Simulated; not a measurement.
# N2 (singlet): correlated methods under varied settings at distance N1–N2 = 1.521 Å

Aim: run N2 (singlet) at one geometry under a spread of methods and options, and see what each costs and gives.

Program: an electronic-structure code, Gaussian basis. Level of theory: the settings change from run to run. These are calculated values, not measurements.

10 further runs of the same task are left out: 8 that didn't finish, 2 set aside as unsound or not needed.

**1. The geometry**

The geometry derives from a PBE0/def2-TZVP stationary point (not a proven minimum). One bond is set to the value named and the two fragments are kept rigid.

2 atoms, charge 0, spin multiplicity 1.

Atoms are counted from 1 here; the program's logs count them from 0.

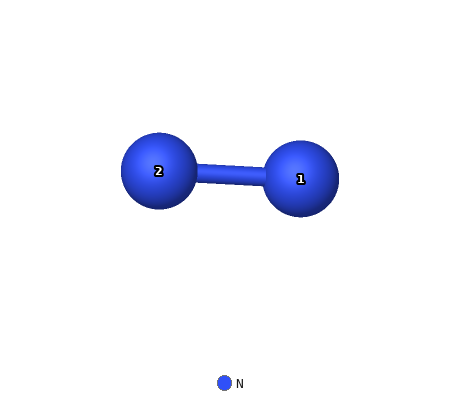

The geometry (nitrogen blue); atoms are numbered from 1 in the order of the file.

As a file:

```mol
N2
  3D, bonds by distance, orders not assigned

  2  1  0  0  0  0  0  0  0  0999 V2000
    0.0000    0.0000    0.0000 N   0  0
    0.0000    0.0000    1.5210 N   0  0
  1  2  8  0
M  END
```

**2. CASCI(4,3)/def2-SVP**

in.yaml

```yaml
crystal:
  periodic: [false, false, false]
  atoms:
    - {symbol: N, position_ang: [0.000000, 0.000000, 0.000000]}
    - {symbol: N, position_ang: [0.000000, 0.000000, 1.521000]}
basis:
  gaussian: {orbitals: def2-SVP}
correlation: {active_space: {window: {electrons: 4, orbitals: 3}, fixed_orbitals: true}}
scf: {lower_state_search: full}
```

The run is started by

```bash
$ dft run in.yaml --threads 1 --pin off --events-out ev --progress --plain --max-ram 2393MiB
```

Standard output:

```text
Functional definition: HF
  name "HF"
  cite "Fock, Z. Phys. 61, 126 (1930) doi:10.1007/BF01340294"
  parent pbe
  exchange = exact_x
  correlation = 0
286 factors; integrals over basis functions are off by at most 1.7e-3 eV
mean field evaluation 1: about -2953.4482 eV, gradient 1.0e1 eV
mean field evaluation 2: about -2953.4523 eV, gradient 1.0e1 eV
mean field evaluation 4: about -2953.7247 eV, gradient 8.9e-1 eV
mean field evaluation 8: about -2953.7281 eV, gradient 6.7e-3 eV
mean field evaluation 16: about -2953.7280 eV, gradient 1.8e-6 eV
mean field evaluation 32: about -2953.7280 eV, gradient 5.0e-7 eV
mean field -2953.84351933 eV, -108.5517471483 hartree, gradient 1.8e-6 eV, S^2 0.000000; 2 other end points of the search recorded, 0 dependent functions left out
reference -2953.84351933 eV, -108.5517471483 hartree; 7, 7 occupied and 21, 21 virtual orbitals, 286 factors
state -2955.23470695 eV, -108.6028723504 hartree
WARN: the results are in doubt because the space or a class takes a part of the degenerate orbitals at 0.4771 eV
Total energy: -2955.23470695 eV, -108.6028723504 hartree
In doubt: the space or a class takes a part of the degenerate orbitals at 0.4771 eV
```

Wall time 0.12 s (1 thread of Intel Xeon Platinum 8488C, shared host).

From the report: 5 determinants; active occupations 2.00, 1.76, 0.24. Mind the lines of doubt at the end of the log.

**3. HF/def2-mTZVP**

in.yaml

```yaml
crystal:
  periodic: [false, false, false]
  atoms:
    - {symbol: N, position_ang: [0.000000, 0.000000, 0.000000]}
    - {symbol: N, position_ang: [0.000000, 0.000000, 1.521000]}
basis:
  gaussian: {orbitals: def2-mTZVP}
magnetization: {spin_polarized: false}
hamiltonian: {xc: hf}
output: {forces: true, orbitals: {seedname: orbitals}}
```

Launched as before.

Standard output:

```text
Functional definition: HF
  name "HF"
  cite "Fock, Z. Phys. 61, 126 (1930) doi:10.1007/BF01340294"
  parent pbe
  exchange = exact_x
  correlation = 0
310 factors; integrals over basis functions are off by at most 1.0e-3 eV
mean field evaluation 1: about -2957.1421 eV, gradient 9.3e0 eV
mean field evaluation 2: about -2957.1437 eV, gradient 9.3e0 eV
mean field evaluation 4: about -2957.4395 eV, gradient 1.0e0 eV
mean field evaluation 8: about -2957.4437 eV, gradient 2.1e-4 eV
mean field evaluation 16: about -2957.5452 eV, gradient 8.4e-3 eV
mean field -2957.54519682 eV, -108.6877812870 hartree, gradient 1.2e-5 eV, S^2 0.000000; 2 other end points of the search recorded, 0 dependent functions left out
the calculation of the forces begins
reference -2957.54519682 eV, -108.6877812870 hartree; 7, 7 occupied and 31, 31 virtual orbitals, 310 factors
Total energy: -2957.54519682 eV, -108.6877812870 hartree
Atom 0 at     0.000000     0.000000     0.000000 Å, force    -0.000000    -0.000000    18.865039 eV/Å
Atom 1 at     0.000000     0.000000     1.521000 Å, force     0.000000    -0.000000   -18.865039 eV/Å
Dipole moment:     0.000000     0.000000     0.000000 e Å
```

Run time: 0.18 s. Hardware: 1 thread of Intel Xeon Platinum 8488C, shared host.

**4. NEVPT2(4,7)/6-31++G****

in.yaml

```yaml
crystal:
  periodic: [false, false, false]
  atoms:
    - {symbol: N, position_ang: [0.000000, 0.000000, 0.000000]}
    - {symbol: N, position_ang: [0.000000, 0.000000, 1.521000]}
basis:
  gaussian: {orbitals: "6-31++G**"}
correlation: {method: sc_nevpt2, electrons: all, active_space: {window: {electrons: 4, orbitals: 7}}}
accuracy: high
scf: {lower_state_search: off}
output: {forces: true}
```

The command is unchanged.

Standard output (excerpt; [...] marks lines left out):

```text
Functional definition: HF
  name "HF"
  cite "Fock, Z. Phys. 61, 126 (1930) doi:10.1007/BF01340294"
  parent pbe
[...]
660 factors; integrals over basis functions are off by at most 2.7e-9 eV
[...]
mean field -2956.64269131 eV, -108.6546148213 hartree, gradient 1.6e-8 eV, S^2 0.000000; 0 other end points of the search recorded, 0 dependent functions left out
reference -2956.64269131 eV, -108.6546148213 hartree; 7, 7 occupied and 31, 31 virtual orbitals, 660 factors
state -2961.87803364 eV, -108.8470101032 hartree
state -2961.87803364 eV, -108.8470101032 hartree; corrected -2968.33368118 eV, -109.0842507746 hartree
[...]
Total energy: -2968.33368118 eV, -109.0842507746 hartree
Atom 0 at     0.000000     0.000000     0.000000 Å, force    -0.000000    -0.000000    13.391788 eV/Å
Atom 1 at     0.000000     0.000000     1.521000 Å, force    -0.000000     0.000000   -13.391788 eV/Å
Dipole moment:    -0.000000    -0.000000     0.000000 e Å
Checks for a lower state left out: stability, starts, cluster_reference, orbital_swaps, neighbouring_geometries, increment
```

It took 1.1 s on 1 thread of Intel Xeon Platinum 8488C, shared host.

From the report: 117 determinants; active occupations 1.75, 1.74, 0.26, 0.25, 0.00, 0.00, 0.00.

**5. CCSD(T)/6-31++G****

in.yaml

```yaml
crystal:
  periodic: [false, false, false]
  atoms:
    - {symbol: N, position_ang: [0.000000, 0.000000, 0.000000]}
    - {symbol: N, position_ang: [0.000000, 0.000000, 1.521000]}
basis:
  gaussian: {orbitals: "6-31++G**"}
magnetization: {spin_polarized: false}
hamiltonian: {xc: {name: PBE}}
correlation: {method: ccsd_t, electrons: outside_noble_gas}
accuracy: high
scf: {omitted_lower_state_checks: [cluster_reference]}
output: {forces: true}
```

Same command.

Standard output (excerpt; [...] marks lines left out):

```text
Functional definition: PBE
  name "PBE"
  cite "Perdew, Burke & Ernzerhof, Phys. Rev. Lett. 77, 3865 (1996) doi:10.1103/PhysRevLett.77.3865"
  parent pbe
[...]
660 factors; integrals over basis functions are off by at most 2.7e-9 eV
[...]
mean field -2972.35106508 eV, -109.2318869097 hartree, gradient 2.1e-8 eV, S^2 0.000000; 0 other end points of the search recorded, 0 dependent functions left out
2 core orbitals not correlated: weight in the atoms' cores, before any rotation towards them, 1.000 or more for the frozen orbitals, at most 0.000 for the correlated occupied ones
reference -2955.98063607 eV, -108.6302847399 hartree; 5, 5 occupied and 31, 31 virtual orbitals, 660 factors
second order -14.79992837 eV of doubles, -0.55612536 eV of singles
cycle   1  -9.07525904 eV  change     5.9e0 eV  update   3.4e-1
[...]
cycle  22  -11.89769309 eV  change  -4.2e-10 eV  update  2.1e-10
perturbative correction -1.06397787 eV, -0.0391004657 hartree
WARN: the results are in doubt because among natural orbitals full CI differs from the method by -0.308 eV
[...]
Total energy: -2968.94230703 eV, -109.1066173620 hartree
Atom 0 at     0.000000     0.000000     0.000000 Å, force    -0.000000     0.000000    12.901428 eV/Å
Atom 1 at     0.000000     0.000000     1.521000 Å, force     0.000000    -0.000000   -12.901428 eV/Å
Dipole moment:     0.000000    -0.000000     0.000000 e Å
In doubt: among natural orbitals full CI differs from the method by -0.308 eV
Checks for a lower state left out: cluster_reference
```

Wall time 1.8 s (1 thread of Intel Xeon Platinum 8488C, shared host).

From the report: correlation -12.9617 eV; T1 0.011; largest double amplitude 0.20. The orbitals are Kohn-Sham ones, so correlation energy and T1 don't compare with those on Hartree-Fock orbitals. Mind the lines of doubt at the end of the log.

**6. CISDTQ/STO-3G**

in.yaml

```yaml
crystal:
  periodic: [false, false, false]
  atoms:
    - {symbol: N, position_ang: [0.000000, 0.000000, 0.000000]}
    - {symbol: N, position_ang: [0.000000, 0.000000, 1.521000]}
basis:
  gaussian: {orbitals: STO-3G}
correlation: {active_space: {ras: {orbitals: [7, 0, 3], electrons: 14, max_holes: 4, max_particles: 4}, fixed_orbitals: true}}
output: {forces: true}
```

Same command.

Standard output (excerpt; [...] marks lines left out):

```text
Functional definition: HF
  name "HF"
  cite "Fock, Z. Phys. 61, 126 (1930) doi:10.1007/BF01340294"
  parent pbe
[...]
131 factors; integrals over basis functions are off by at most 4.3e-6 eV
[...]
mean field -2918.95390364 eV, -107.2695774209 hartree, gradient 1.4e-6 eV, S^2 0.000000; 2 other end points of the search recorded, 0 dependent functions left out
reference -2918.95390364 eV, -107.2695774209 hartree; 7, 7 occupied and 3, 3 virtual orbitals, 131 factors
state -2927.10355349 eV, -107.5690715288 hartree
[...]
Total energy: -2927.10355349 eV, -107.5690715288 hartree
Atom 0 at     0.000000     0.000000     0.000000 Å, force     0.000000     0.000000    11.398807 eV/Å
Atom 1 at     0.000000     0.000000     1.521000 Å, force    -0.000000    -0.000000   -11.398807 eV/Å
Dipole moment:    -0.000000    -0.000000     0.000000 e Å
```

Run time: 0.39 s. Hardware: 1 thread of Intel Xeon Platinum 8488C, shared host.

From the report: 2,203 determinants.

**7. HF/def2-TZVP**

in.yaml

```yaml
crystal:
  periodic: [false, false, false]
  atoms:
    - {symbol: N, position_ang: [0.000000, 0.000000, 0.000000]}
    - {symbol: N, position_ang: [0.000000, 0.000000, 1.521000]}
basis:
  gaussian: {orbitals: def2-TZVP}
magnetization: {spin_polarized: false}
hamiltonian: {xc: hf}
output: {forces: true, orbitals: {seedname: orbitals}}
```

Launched as before.

Standard output (excerpt; [...] marks lines left out):

```text
Functional definition: HF
  name "HF"
  cite "Fock, Z. Phys. 61, 126 (1930) doi:10.1007/BF01340294"
  parent pbe
[...]
364 factors; their error is unknown
[...]
mean field -2957.69049456 eV, -108.6931208805 hartree, gradient 2.5e-5 eV, S^2 0.000000; 2 other end points of the search recorded, 0 dependent functions left out
[...]
reference -2957.69049456 eV, -108.6931208805 hartree; 7, 7 occupied and 55, 55 virtual orbitals, 364 factors
Total energy: -2957.69049456 eV, -108.6931208805 hartree
Atom 0 at     0.000000     0.000000     0.000000 Å, force     0.000000    -0.000000    19.058437 eV/Å
Atom 1 at     0.000000     0.000000     1.521000 Å, force    -0.000000     0.000000   -19.058437 eV/Å
Dipole moment:    -0.000000    -0.000000    -0.000000 e Å
```

Run time: 0.27 s. Hardware: 1 thread of Intel Xeon Platinum 8488C, shared host.

**8. NEVPT2(8,6)/def2-mTZVP**

in.yaml

```yaml
crystal:
  periodic: [false, false, false]
  atoms:
    - {symbol: N, position_ang: [0.000000, 0.000000, 0.000000]}
    - {symbol: N, position_ang: [0.000000, 0.000000, 1.521000]}
basis:
  gaussian: {orbitals: def2-mTZVP}
correlation: {method: sc_nevpt2, electrons: all, active_space: {window: {electrons: 8, orbitals: 6}}}
output: {forces: true}
```

Same command.

Standard output (excerpt; [...] marks lines left out):

```text
Functional definition: HF
  name "HF"
  cite "Fock, Z. Phys. 61, 126 (1930) doi:10.1007/BF01340294"
  parent pbe
[...]
310 factors; integrals over basis functions are off by at most 1.0e-3 eV
[...]
mean field -2957.54519682 eV, -108.6877812870 hartree, gradient 5.3e-7 eV, S^2 0.000000; 2 other end points of the search recorded, 0 dependent functions left out; unrestricted orbitals would lower it
reference -2957.44371718 eV, -108.6840519790 hartree; 7, 7 occupied and 31, 31 virtual orbitals, 310 factors
state -2962.65025752 eV, -108.8753888074 hartree
state -2962.65025752 eV, -108.8753888074 hartree; corrected -2969.83165582 eV, -109.1393003271 hartree
[...]
Total energy: -2969.83165582 eV, -109.1393003271 hartree
Atom 0 at     0.000000     0.000000     0.000000 Å, force    -0.000000     0.000000    14.245600 eV/Å
Atom 1 at     0.000000     0.000000     1.521000 Å, force     0.000000    -0.000000   -14.245600 eV/Å
Dipole moment:     0.000000     0.000000    -0.000000 e Å
```

Wall time 0.54 s (1 thread of Intel Xeon Platinum 8488C, shared host).

From the report: 33 determinants; active occupations 2.00, 1.99, 1.75, 1.75, 0.25, 0.25.

**9. BCCD(T) on RHF/def2-mTZVP**

in.yaml

```yaml
crystal:
  periodic: [false, false, false]
  atoms:
    - {symbol: N, position_ang: [0.000000, 0.000000, 0.000000]}
    - {symbol: N, position_ang: [0.000000, 0.000000, 1.521000]}
basis:
  gaussian: {orbitals: def2-mTZVP, point_charges: [{charge: 1.00, position_ang: [4.769, -0.482, 0.900]}]}
magnetization: {spin_polarized: false}
correlation: {method: bccd_t, electrons: all}
scf: {lower_state_search: off}
```

Launched as before.

Standard output (excerpt; [...] marks lines left out):

```text
Functional definition: HF
  name "HF"
  cite "Fock, Z. Phys. 61, 126 (1930) doi:10.1007/BF01340294"
  parent pbe
[...]
310 factors; integrals over basis functions are off by at most 1.0e-3 eV
[...]
mean field -2957.55579060 eV, -108.6881706011 hartree, gradient 9.7e-6 eV, S^2 0.000000; 0 other end points of the search recorded, 0 dependent functions left out
reference -2957.55579060 eV, -108.6881706011 hartree; 7, 7 occupied and 31, 31 virtual orbitals, 310 factors
second order -12.03910764 eV of doubles, -0.00000000 eV of singles
cycle   1  -10.47404310 eV  change     1.6e0 eV  update   3.3e-1
[...]
cycle  15  -12.36254916 eV  change    4.1e-6 eV  update   1.7e-6
perturbative correction -1.15472667 eV, -0.0424354226 hartree
Total energy: -2971.07306643 eV, -109.1849213257 hartree
Checks for a lower state left out: stability, starts, cluster_reference, orbital_swaps, neighbouring_geometries, increment
```

Wall time 0.54 s (1 thread of Intel Xeon Platinum 8488C, shared host).

From the report: correlation -13.5173 eV; largest double amplitude 0.20.

**10. NEVPT4(SD)(10,7)/cc-pVDZ**

in.yaml

```yaml
crystal:
  periodic: [false, false, false]
  atoms:
    - {symbol: N, position_ang: [0.000000, 0.000000, 0.000000]}
    - {symbol: N, position_ang: [0.000000, 0.000000, 1.521000]}
basis:
  gaussian: {orbitals: cc-pVDZ}
correlation: {method: fic_nevpt4_sd, electrons: all, active_space: {window: {electrons: 10, orbitals: 7}}}
```

Same command.

Standard output:

```text
Functional definition: HF
  name "HF"
  cite "Fock, Z. Phys. 61, 126 (1930) doi:10.1007/BF01340294"
  parent pbe
  exchange = exact_x
  correlation = 0
276 factors; integrals over basis functions are off by at most 1.2e-3 eV
mean field evaluation 1: about -2956.5078 eV, gradient 9.7e0 eV
mean field evaluation 2: about -2956.5113 eV, gradient 9.7e0 eV
mean field evaluation 4: about -2956.7887 eV, gradient 9.0e-1 eV
mean field evaluation 8: about -2956.7922 eV, gradient 2.9e-5 eV
mean field evaluation 16: about -2956.8910 eV, gradient 6.6e-3 eV
mean field evaluation 32: about -2956.7922 eV, gradient 1.2e-6 eV
mean field -2956.89100487 eV, -108.6637401761 hartree, gradient 1.7e-6 eV, S^2 0.000000; 2 other end points of the search recorded, 0 dependent functions left out; unrestricted orbitals would lower it
reference -2956.79221333 eV, -108.6601096540 hartree; 7, 7 occupied and 21, 21 virtual orbitals, 276 factors
state -2962.01105919 eV, -108.8518987020 hartree
state -2962.01105919 eV, -108.8518987020 hartree; corrected -2969.06290434 eV, -109.1110492315 hartree
Total energy: -2969.06290434 eV, -109.1110492315 hartree
```

Run time: 0.75 s. Hardware: 1 thread of Intel Xeon Platinum 8488C, shared host.

From the report: 61 determinants; active occupations 2.00, 2.00, 1.99, 1.75, 1.75, 0.25, 0.25.

**11. All runs side by side**

 † marks a result that the program doubts.

| level | correlated | functions | energy (eV) | time |
| --- | --- | --- | --- | --- |
| CASCI(4,3)/def2-SVP † |  | 28 | -2955.2347 | 0.12 s |
| HF/def2-mTZVP |  | 38 | -2957.5452 | 0.18 s |
| NEVPT2(4,7)/6-31++G** | all | 38 | -2968.3337 | 1.1 s |
| CCSD(T)/6-31++G** (on PBE orbitals) † | outside noble gas | 38 | -2968.9423 | 1.8 s |
| CISDTQ/STO-3G | all | 10 | -2927.1036 | 0.39 s |
| HF/def2-TZVP |  | 62 | -2957.6905 | 0.27 s |
| NEVPT2(8,6)/def2-mTZVP | all | 38 | -2969.8317 | 0.54 s |
| BCCD(T) on RHF/def2-mTZVP (beside a point charge) | all | 38 | -2971.0731 | 0.54 s |
| NEVPT4(SD)(10,7)/cc-pVDZ | all | 28 | -2969.0629 | 0.75 s |

**12. Summary of results**

| quantity | value |
| --- | --- |
| runs | 9 |
| quickest | CASCI(4,3)/def2-SVP †, 0.12 s |
| slowest | CCSD(T)/6-31++G** (on PBE orbitals) †, 1.8 s |

In words: Total energies in different bases, with other cores or another treatment of relativity can't be set against each other. CCSD(T)/6-31++G** (on PBE orbitals) † took 15 times as long as CASCI(4,3)/def2-SVP †; the jobs differ in more than the method.
